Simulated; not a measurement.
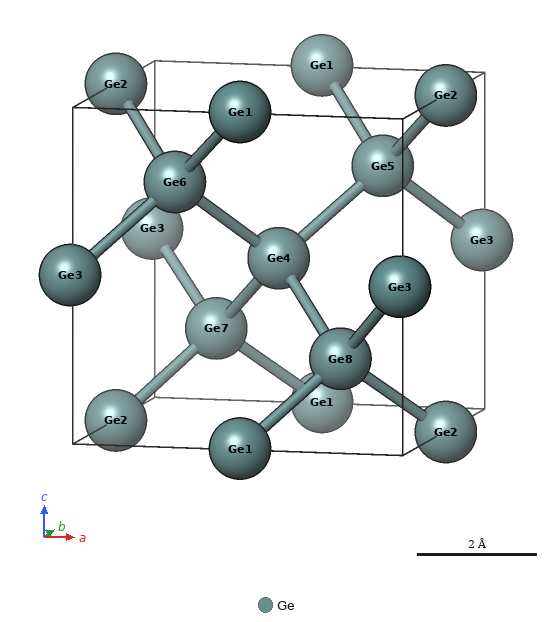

**Figure 1.** The starting structure (ball-and-stick view of the cell of the calculation, seen slightly off an axis; atoms are numbered from 1 in the order of the input). An atom can appear more than once, as a periodic image.

## Geometry relaxation, with input and output: Ge (part 1 of 2)

System: Ge (P1, 8 atoms in the cell).
Method: DFT PBE, scalar-relativistic, plane waves, PAW, no spin polarisation.

The structure derives from an entry of the Crystallography Open Database. It belongs to a series of runs on one base structure; here: all atoms moved at random, sigma 0.02 A a component; relaxed back. Figures and captions count atoms from 1; the log counts them from 0 in places.

### The input
```yaml
crystal:
  lattice:
    - [5.7610695423, 0.0, 0.0]
    - [0.0, -5.7610695423, 0.0]
    - [0.0, 0.0, -5.7610695423]
  atoms:
    - { symbol: Ge, position: [0.5047827356, 0.0068800886, 0.0028575122] }
    - { symbol: Ge, position: [0.0068917994, 0.4969262029, 0.0014272546] }
    - { symbol: Ge, position: [-0.0084866683, -0.0007408793, 0.5016859319] }
    - { symbol: Ge, position: [0.4988568125, 0.5019826977, 0.4995745086] }
    - { symbol: Ge, position: [0.7527370682, 0.7500273827, 0.7486030109] }
    - { symbol: Ge, position: [0.2486718332, 0.2431791717, 0.7533860491] }
    - { symbol: Ge, position: [0.2489522948, 0.7472076009, 0.248644656] }
    - { symbol: Ge, position: [0.7475941248, 0.2545377348, 0.2438210767] }
basis:
  ecutwfc: 420
kpoints:
  mp_grid: { grid: [6, 6, 6] }
hamiltonian:
  xc: pbe
scf:
  occupations: { method: gaussian, width: 0.15 }
output:
  forces: true
  stress: true
  eigenvalues: true
relax:
  adjacent_minimum: "off"
  f_tol: 0.01
  max_steps: 80
  cell: { stress_tol: 0.1 }
```

Launch command:
```bash
dft run input.yaml --threads 2 --pin off --max-ram 5120MiB --backend cpu --events-out ev --progress --plain --runs-dir out
```

### The program's output
```
Engine: dft, aarch64-unknown-linux-gnu
Pseudopotentials: kind: paw
Pseudopotential: Ge, paw, valence charge 14, recommended cutoff 420 eV (normal), Ge.paw
Functional definition: PBE
  parameter kappa = 0.804
  parameter beta = 0.06672455060314922
  exchange = pbe_x(kappa = kappa, mu = beta*pi^2/3)
  correlation = pbe_c(beta = beta)
Crystal: 8 atoms, lattice volume = 191.209 Å³
Basis set: ecut = 420 eV, 3743 PW (Γ), exchange–correlation on 80×80×80 points (8 copies of the dense FFT grid, shifted against one another)
Bands: 68, of which v1, the nominal top of the filled ones, is band 56 counted from 1 (55 counted from 0)
Symmetry: 1 space group operations
Space group: P1 (ITA 1), of the structure as read, at distance tolerance 5.8e-5 Å
k-points: 112 of 216 (time reversal used)
Non-local potential: Ge, projectors of the file, l = 0: 2, l = 1: 2, l = 2: 3, l = 3: 1
PAW form: soft (Blöchl's): semilocal exchange-correlation on the pseudo side does not see the compensation charge
PAW one-centre angular grid: Ge, 590 points (default); XC on 64 Gauss nodes
Initial density: superposition of atomic densities (neutral atoms: chi_scale 0, normalization atom), corrected by the library's trained network
Initial wavefunctions: pseudopotential atomic-orbital guess
Functional: x = pbe(κ = 0.804, μ = 0.2195149727645171), c = pbe(β = 0.06672455060314922)
SCF iter   1: F=—  HF=-34359.810445 eV  |F-HF|=—  |Δ(HF+E_count)|=         —  Δρ=1.57e-3  dr2=5.80e-3  ethr=1.77e-3  ⟨swp⟩=6.0  Hψ=26795  notcnv=0  defer=1
preconditioner: auto → Kerker (q_TF=auto, 2.496 Å⁻¹)  [metal: Δε(μ)=0.036 eV  Ē_g=22.416 eV  σ=0.150 eV  W_gap=0.13  n_scr=56 (ndim 8)  ℏωp=28.4 eV  f_vac=0.091  D(μ)=0.41/eV (n_scr^D=0)]
SCF iter   2: F=—  HF=-34359.807879 eV  |F-HF|=—  |Δ(HF+E_count)|=   2.57e-3  Δρ=1.26e-3  dr2=3.79e-3  ethr=5.18e-6  ⟨swp⟩=2.0  Hψ=13360  notcnv=0  defer=1
SCF iter   3: F=—  HF=-34359.807731 eV  |F-HF|=—  |Δ(HF+E_count)|=   1.49e-4  Δρ=7.17e-4  dr2=1.75e-3  ethr=3.38e-6  ⟨swp⟩=3.0  Hψ=13249  notcnv=0  defer=1
SCF iter   4: F=—  HF=-34359.808324 eV  |F-HF|=—  |Δ(HF+E_count)|=   5.94e-4  Δρ=4.32e-4  dr2=1.63e-4  ethr=1.56e-6  ⟨swp⟩=3.0  Hψ=13280  notcnv=0  defer=1
SCF iter   5: F=—  HF=-34359.808321 eV  |F-HF|=—  |Δ(HF+E_count)|=   3.70e-6  Δρ=7.08e-5  dr2=1.32e-5  ethr=1.46e-7  ⟨swp⟩=2.0  Hψ=13253  notcnv=0  defer=1
SCF iter   6: F=—  HF=-34359.808576 eV  |F-HF|=—  |Δ(HF+E_count)|=   2.55e-4  Δρ=3.75e-5  dr2=1.36e-6  ethr=1.18e-8  ⟨swp⟩=2.8  Hψ=12739  notcnv=0  defer=1
SCF iter   7: F=—  HF=-34359.808576 eV  |F-HF|=—  |Δ(HF+E_count)|=   6.05e-7  Δρ=2.09e-5  dr2=3.83e-7  ethr=1.22e-9  ⟨swp⟩=2.0  Hψ=13256  notcnv=0  defer=1
SCF iter   8: F=—  HF=-34359.808576 eV  |F-HF|=—  |Δ(HF+E_count)|=   2.25e-7  Δρ=9.16e-6  dr2=7.60e-8  ethr=8.93e-11  ⟨swp⟩=6.5  Hψ=34554  notcnv=0
SCF iter   9: F=-34359.808576 eV  HF=-34359.808576 eV  |F-HF|=4.86e-9  |Δ(HF+E_count)|=   3.52e-8  Δρ=1.78e-6  dr2=6.92e-9  ethr=6.79e-11  ⟨swp⟩=3.1  Hψ=20645  notcnv=0
SCF 1 converged in 9 iterations: F = -34359.808576 eV  dr2 = 6.92e-9
  greatest PAW one-centre occupation: 0.998 electrons in one spin orbital (limit 2), on the Ge atom at site 5 (counted from 0), in its partial waves of l = 2
relax step   1: F+E_penalty+E_count = -34359.80857600 eV  Δ(F+E_penalty+E_count) = +0.000e0 eV  max|allowed force component| = 6.508e-1 eV/Å  Δτ_max = 0.0000 Å  P = +0.139 GPa  Ω = 191.209 Å³  (9 SCF iters, dr2 threshold 1.00e-7 eV, accepted)
Crystal: 8 atoms, lattice volume = 190.902 Å³
Basis set: ecut = 420 eV, 3749 PW (Γ), exchange–correlation on 80×80×80 points (8 copies of the dense FFT grid, shifted against one another)
Initial density: handed on by an earlier stage of this run
Initial wavefunctions: those handed on with the density
iter 1 solved again at ethr=5.45e-6 eV; its pass at ethr=3.10e-3 eV (dr2=6.10e-3 eV) is discarded
SCF iter   1: F=—  HF=-34359.866172 eV  |F-HF|=—  |Δ(HF+E_count)|=         —  Δρ=2.84e-3  dr2=6.38e-3  ethr=5.45e-6  ⟨swp⟩=2.2  Hψ=33382  notcnv=0
preconditioner: auto → Kerker (q_TF=auto, 2.496 Å⁻¹)  [metal: Δε(μ)=0.022 eV  Ē_g=22.428 eV  σ=0.150 eV  W_gap=0.08  n_scr=56 (ndim 8)  ℏωp=28.4 eV  f_vac=0.078  D(μ)=0.41/eV (n_scr^D=0)]
SCF iter   2: F=—  HF=-34359.866104 eV  |F-HF|=—  |Δ(HF+E_count)|=   6.77e-5  Δρ=1.58e-3  dr2=2.38e-3  ethr=5.45e-6  ⟨swp⟩=1.0  Hψ=7617  notcnv=0
SCF iter   3: F=—  HF=-34359.866182 eV  |F-HF|=—  |Δ(HF+E_count)|=   7.77e-5  Δρ=1.97e-4  dr2=1.01e-4  ethr=2.13e-6  ⟨swp⟩=3.0  Hψ=13820  notcnv=0
SCF iter   4: F=—  HF=-34359.866566 eV  |F-HF|=—  |Δ(HF+E_count)|=   3.84e-4  Δρ=7.27e-5  dr2=1.40e-5  ethr=9.06e-8  ⟨swp⟩=2.0  Hψ=13608  notcnv=0
SCF iter   5: F=—  HF=-34359.866565 eV  |F-HF|=—  |Δ(HF+E_count)|=   9.44e-7  Δρ=3.93e-5  dr2=5.83e-6  ethr=1.25e-8  ⟨swp⟩=2.0  Hψ=13889  notcnv=0
SCF iter   6: F=—  HF=-34359.866566 eV  |F-HF|=—  |Δ(HF+E_count)|=   1.32e-6  Δρ=1.56e-5  dr2=1.21e-6  ethr=5.21e-9  ⟨swp⟩=2.9  Hψ=13803  notcnv=0
SCF iter   7: F=-34359.866566 eV  HF=-34359.866566 eV  |F-HF|=3.76e-9  |Δ(HF+E_count)|=   5.02e-7  Δρ=4.57e-6  dr2=1.13e-7  ethr=7.14e-10  ⟨swp⟩=5.6  Hψ=27351  notcnv=0
SCF 2 converged in 7 iterations: F = -34359.866566 eV  dr2 = 1.13e-7
  greatest PAW one-centre occupation: 0.998 electrons in one spin orbital (limit 2), on the Ge atom at site 7 (counted from 0), in its partial waves of l = 2
relax step   2: F+E_penalty+E_count = -34359.86656645 eV  Δ(F+E_penalty+E_count) = -5.799e-2 eV  max|allowed force component| = 1.049e-1 eV/Å  Δτ_max = 0.0536 Å  P = +0.135 GPa  Ω = 190.902 Å³  energy of the carried Pulay correction = +4.873e-5 eV  (7 SCF iters, dr2 threshold 8.00e-7 eV, accepted)
Crystal: 8 atoms, lattice volume = 191.684 Å³
iter 1 solved again at ethr=6.11e-7 eV; its pass at ethr=3.10e-3 eV (dr2=6.84e-4 eV) is discarded
SCF iter   1: F=—  HF=-34359.869866 eV  |F-HF|=—  |Δ(HF+E_count)|=         —  Δρ=9.24e-4  dr2=7.28e-4  ethr=6.11e-7  ⟨swp⟩=2.0  Hψ=32308  notcnv=0
preconditioner: auto → Kerker (q_TF=auto, 2.495 Å⁻¹)  [metal: Δε(μ)=0.147 eV  Ē_g=22.412 eV  σ=0.150 eV  W_gap=0.43  n_scr=56 (ndim 8)  ℏωp=28.4 eV  f_vac=0.081  D(μ)=0.42/eV (n_scr^D=0)]
SCF iter   2: F=—  HF=-34359.869852 eV  |F-HF|=—  |Δ(HF+E_count)|=   1.46e-5  Δρ=5.35e-4  dr2=3.08e-4  ethr=6.11e-7  ⟨swp⟩=1.0  Hψ=7616  notcnv=0
SCF iter   3: F=—  HF=-34359.870231 eV  |F-HF|=—  |Δ(HF+E_count)|=   3.79e-4  Δρ=7.06e-5  dr2=1.13e-5  ethr=2.75e-7  ⟨swp⟩=2.0  Hψ=9060  notcnv=0
SCF iter   4: F=—  HF=-34359.870234 eV  |F-HF|=—  |Δ(HF+E_count)|=   2.95e-6  Δρ=2.31e-5  dr2=1.89e-6  ethr=1.01e-8  ⟨swp⟩=2.9  Hψ=13796  notcnv=0
SCF iter   5: F=—  HF=-34359.870235 eV  |F-HF|=—  |Δ(HF+E_count)|=   1.07e-6  Δρ=1.47e-5  dr2=4.30e-7  ethr=6.14e-10  ⟨swp⟩=6.4  Hψ=28002  notcnv=0
SCF iter   6: F=-34359.870235 eV  HF=-34359.870235 eV  |F-HF|=6.96e-8  |Δ(HF+E_count)|=   7.98e-8  Δρ=4.29e-6  dr2=5.30e-8  ethr=3.84e-10  ⟨swp⟩=5.1  Hψ=22568  notcnv=0
SCF 3 converged in 6 iterations: F = -34359.870235 eV  dr2 = 5.30e-8
relax step   3: F+E_penalty+E_count = -34359.87023501 eV  Δ(F+E_penalty+E_count) = -3.669e-3 eV  max|allowed force component| = 1.408e-3 eV/Å  Δτ_max = 0.0152 Å  P = -0.107 GPa  Ω = 191.684 Å³  energy of the carried Pulay correction = -7.507e-5 eV  (6 SCF iters, dr2 threshold 6.87e-7 eV, accepted)
Crystal: 8 atoms, lattice volume = 191.343 Å³
iter 1 solved again at ethr=1.62e-8 eV; its pass at ethr=3.10e-3 eV (dr2=1.81e-5 eV) is discarded
SCF iter   1: F=—  HF=-34359.870018 eV  |F-HF|=—  |Δ(HF+E_count)|=         —  Δρ=8.71e-5  dr2=1.37e-5  ethr=1.62e-8  ⟨swp⟩=2.1  Hψ=30833  notcnv=0
preconditioner: auto → Kerker (q_TF=auto, 2.495 Å⁻¹)  [metal: Δε(μ)=0.156 eV  Ē_g=22.419 eV  σ=0.150 eV  W_gap=0.45  n_scr=56 (ndim 8)  ℏωp=28.4 eV  f_vac=0.078  D(μ)=0.42/eV (n_scr^D=0)]
SCF iter   2: F=—  HF=-34359.870410 eV  |F-HF|=—  |Δ(HF+E_count)|=   3.93e-4  Δρ=5.74e-5  dr2=7.41e-6  ethr=1.22e-8  ⟨swp⟩=1.0  Hψ=7616  notcnv=0
SCF iter   3: F=—  HF=-34359.870411 eV  |F-HF|=—  |Δ(HF+E_count)|=   1.47e-8  Δρ=1.31e-5  dr2=4.57e-7  ethr=6.61e-9  ⟨swp⟩=2.0  Hψ=8654  notcnv=0
SCF iter   4: F=-34359.870411 eV  HF=-34359.870411 eV  |F-HF|=3.41e-8  |Δ(HF+E_count)|=   4.53e-7  Δρ=3.71e-6  dr2=2.89e-8  ethr=3.19e-11  ⟨swp⟩=3.2  Hψ=29655  notcnv=0
SCF 4 converged in 4 iterations: F = -34359.870411 eV  dr2 = 2.89e-8
  greatest PAW one-centre occupation: 0.998 electrons in one spin orbital (limit 2), on the Ge atom at site 4 (counted from 0), in its partial waves of l = 2
relax step   4: F+E_penalty+E_count = -34359.87041100 eV  Δ(F+E_penalty+E_count) = -1.760e-4 eV  max|allowed force component| = 2.389e-4 eV/Å  Δτ_max = 0.0008 Å  P = -0.002 GPa  Ω = 191.343 Å³  energy of the carried Pulay correction = -2.115e-5 eV  (4 SCF iters, dr2 threshold 3.58e-8 eV, accepted)
Initial wavefunctions: pseudopotential atomic-orbital guess (no wavefunctions were taken with the density)
iter 1 solved again at ethr=2.84e-7 eV; its pass at ethr=3.10e-3 eV (dr2=3.18e-4 eV) is discarded
SCF iter   1: F=—  HF=-34359.870028 eV  |F-HF|=—  |Δ(HF+E_count)|=         —  Δρ=4.01e-6  dr2=3.17e-8  ethr=2.84e-7  ⟨swp⟩=2.0  Hψ=41598  notcnv=0
eigensolver tolerance schedule: the retry pair's looser diagonalisation over-reported the residual by 10004.42 of it (diagonalisation noise at 10.79 of the residual, at the tolerance the schedule requests for it); recorded, not acted on — ethr = c·dr2/N_el stays at c = 1.0e-1
SCF iter   2: F=—  HF=-34359.870423 eV  |F-HF|=—  |Δ(HF+E_count)|=   3.96e-4  Δρ=2.73e-6  dr2=1.67e-8  ethr=2.83e-11  ⟨swp⟩=3.1  Hψ=20055  notcnv=0
SCF iter   3: F=—  HF=-34359.870423 eV  |F-HF|=—  |Δ(HF+E_count)|=   1.56e-8  Δρ=1.67e-6  dr2=8.32e-9  ethr=1.49e-11  ⟨swp⟩=2.0  Hψ=13634  notcnv=0
SCF iter   4: F=—  HF=-34359.870423 eV  |F-HF|=—  |Δ(HF+E_count)|=   1.57e-8  Δρ=8.17e-7  dr2=2.34e-9  ethr=7.43e-12  ⟨swp⟩=2.0  Hψ=9417  notcnv=0
SCF iter   5: F=-34359.870423 eV  HF=-34359.870423 eV  |F-HF|=1.53e-10  |Δ(HF+E_count)|=   3.21e-9  Δρ=5.21e-7  dr2=2.16e-10  ethr=1.00e-12  ⟨swp⟩=4.0  Hψ=29440  notcnv=0
SCF 5 converged in 5 iterations: F = -34359.870423 eV  dr2 = 2.16e-10
relax step   5: F+E_penalty+E_count = -34359.87042347 eV  Δ(F+E_penalty+E_count) = -1.247e-5 eV  max|allowed force component| = 2.406e-4 eV/Å  Δτ_max = 0.0000 Å  P = -0.003 GPa  Ω = 191.343 Å³  stress off target by 2.86e-3 GPa  SCF on the basis re-selected at this cell (its energy is not comparable with the rows above)  (5 SCF iters)
```

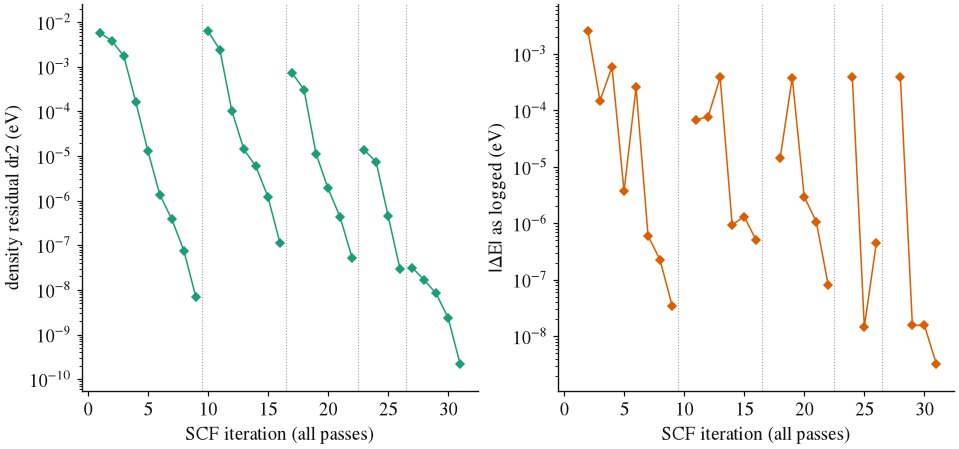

**Figure 2.** Convergence of the self-consistent field: density residual dr2 and size of the energy change against the SCF iteration. The dotted lines part the SCF passes of the relaxation: geometry steps, rejected trials and re-solves on a re-selected basis. The 5 passes take 4 to 9 iterations each, 31 in all.

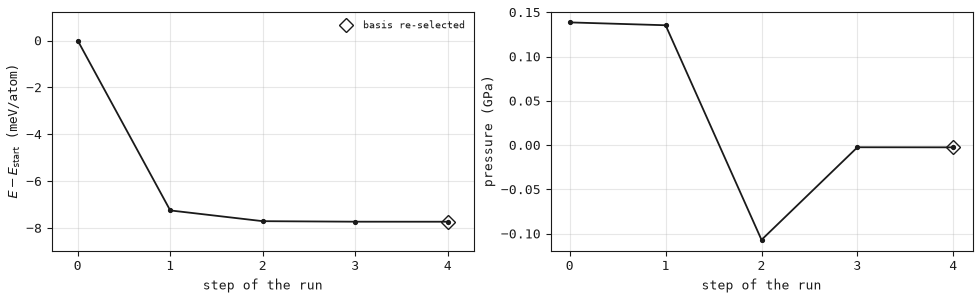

**Figure 3.** Progress of the relaxation, step by step (the first geometry is step 0 here and step 1 in the log).

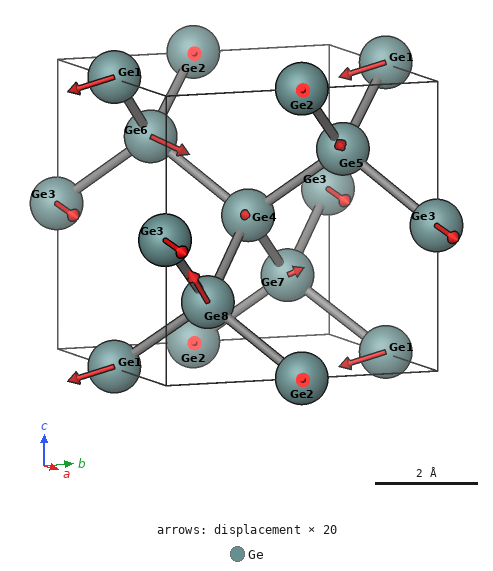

**Figure 4.** The starting structure with the displacements as red arrows, magnified 20 times (ball-and-stick view of the cell of the calculation, seen slightly off an axis). The energy falls by 7.7 meV per atom in 3 geometry steps. Largest force component: 0.65 eV/Å at the start, 0.00024 eV/Å at the end. Pressure: 0.14 GPa at the start and 0.00 GPa at the end. The atom that moves furthest relative to the cell is Ge1 (0.051 Å). The drawn cell changes as follows: a = b = c 5.761 → 5.762 Å (0.0 %); the volume changes by +0.1 %. Distances before and after: Ge1–Ge8 2.433 → 2.495 Å, Ge3–Ge5 2.445 → 2.495 Å, Ge3–Ge7 2.536 → 2.495 Å, Ge2–Ge7 2.460 → 2.495 Å. Among the angles that change: Ge5–Ge3–Ge8 111.8° → 109.5°. The space group (tolerance 0.01 Å) goes from P1 (No. 1) to Fd-3m (No. 227). A last SCF at the same geometry on a re-selected plane-wave basis shifts the energy by next to nothing (0.0 meV per atom). (Atoms are counted from 1 in the order of the input.)

Timing: the PBE cell relaxation behind this (8 atoms in its input) needed 5.9 min (wall time) on 2 threads of Arm Neoverse V2, with a peak memory of 1.2 GiB. The host was shared, so the time is rough. The program was a development build.
